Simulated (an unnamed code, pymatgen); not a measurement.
# Lattice constants of RuSe₂: measured and computed

RuSe₂ (space group Pa3̄, No. 205); a = 5.934 Å, as measured (doi:10.1107/S0108270190001925). The cell and the atoms were relaxed at zero pressure with four functionals in the unnamed code.

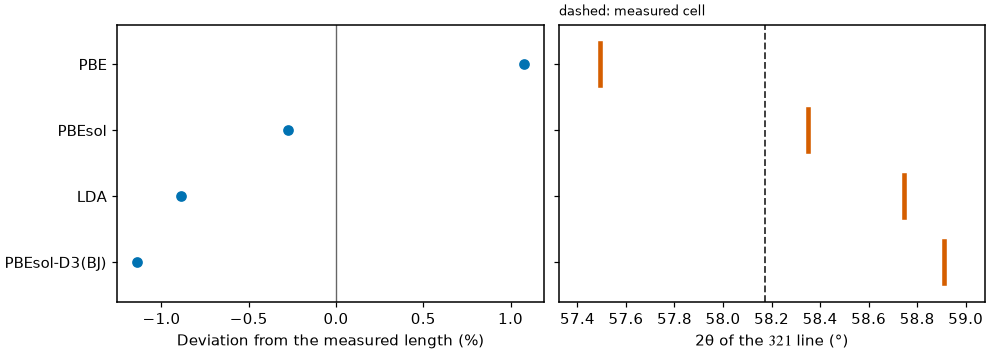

PBEsol comes closest to the measured volume (−0.8 %); PBEsol-D3(BJ) gives the smallest cell (−3.4 %) and PBE the largest (+3.3 %). LDA, PBEsol and PBE follow in their usual order: LDA binds most strongly, PBE least. The dispersion correction in PBEsol-D3(BJ) makes the cell's volume 2.6 % smaller than with PBEsol alone. In a powder pattern that matters: with Cu Kα radiation (1.5418 Å) the (321) line stands at 58.17° for the measured cell and between 57.49° and 58.91° for the computed ones, a smaller cell giving the larger angle. The computed cells leave out thermal expansion and zero-point motion, which usually make a real cell slightly larger; the temperature of the measurement isn't recorded.

```
   functional  a (Å)  volume (%)
     measured  5.934            
PBEsol-D3(BJ)  5.866        −3.4
          LDA  5.881        −2.6
       PBEsol  5.917        −0.8
          PBE  5.998        +3.3
```

Measured cost of the runs behind these results (RuSe2), all on 4 threads of Arm Neoverse V2, shared host:

| program | run | level | atoms | k-mesh | cutoff | wall time |
| --- | --- | --- | --- | --- | --- | --- |
| pymatgen | X-ray powder pattern | – | – | – | – | 1.2 s |
| unnamed code | cell relaxation | PBEsol | 12 | 5×5×5 | 420 eV | 19 s |
| unnamed code | cell relaxation | PBEsol-D3(BJ) | 12 | 5×5×5 | 420 eV | 16 s |
| unnamed code | cell relaxation | LDA | 12 | 5×5×5 | 420 eV | 19 s |
| unnamed code | cell relaxation | PBE | 12 | 5×5×5 | 420 eV | 18 s |
